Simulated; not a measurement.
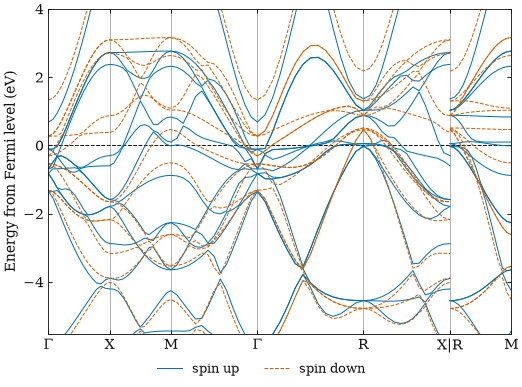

Band structure. Energies are counted from the Fermi level.

Q: Which Bravais lattice do the labels of the path belong to?

A: A simple cubic lattice: the path Γ–X–M–Γ–R–X|R–M runs through the special points of its Brillouin zone.

System: GaWN₃, space group Pm-3m, 5 atoms in the cell.

Method: DFT PBE, scalar-relativistic, plane waves, PAW, spin-polarised, 10×10×10 k mesh, 420 eV cutoff, Gaussian smearing of 0.1 eV.

Q: Metal, semiconductor or insulator?

A: A metal: bands cross the Fermi level along this path.

Q: On which lines of the path do bands cross the Fermi level?

A: Bands cross the Fermi level on every line of the path.

The structure is an invented one, so it need not be a known or stable phase. Spin-orbit coupling is left out, which matters for W.

Timing: the run behind this (5 atoms in its input, 2 SCF iterations) took 60 s of wall time on one thread of Arm Neoverse V2, with a peak memory of 0.42 GiB. The host was shared with other jobs. The program was a development build.
